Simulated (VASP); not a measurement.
# FeBiO₃: which moments are parallel?

FeBiO₃ in the trigonal space group R3c. Collinear spins, PBE+U in VASP. Arrows show the moments; their direction in space is only a way to draw them. Other atoms are drawn small. Thin lines mark a cell that repeats in the calculation.

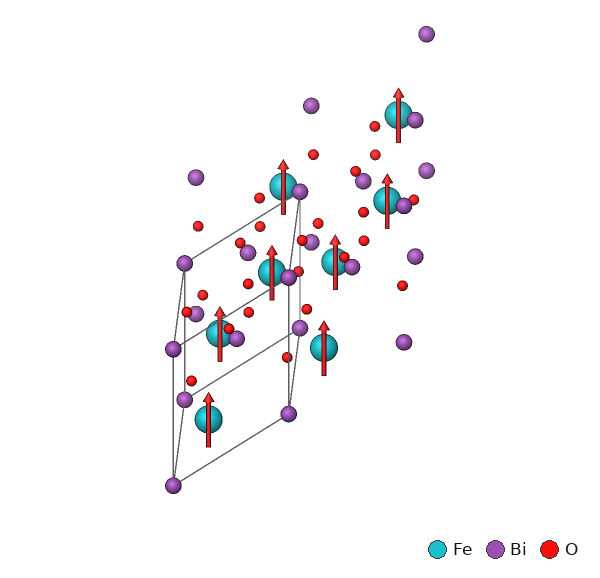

The Fe atoms carry 4.35 μB each, as VASP attributes them to the atoms. Weaker moments, up to 0.18 μB on O, have no arrow. All Fe moments point the same way: the order is ferromagnetic. Whether this order is the lowest in energy takes runs of other orders to tell.

Cost of the run (VASP, SCF, PBE+U, spin-polarised, FeBiO3, 10 atoms, k-mesh 8×8×8, cutoff 480 eV): 1.7 min of wall time on 4 MPI ranks of Intel Xeon 6975P-C (Granite Rapids), shared host.
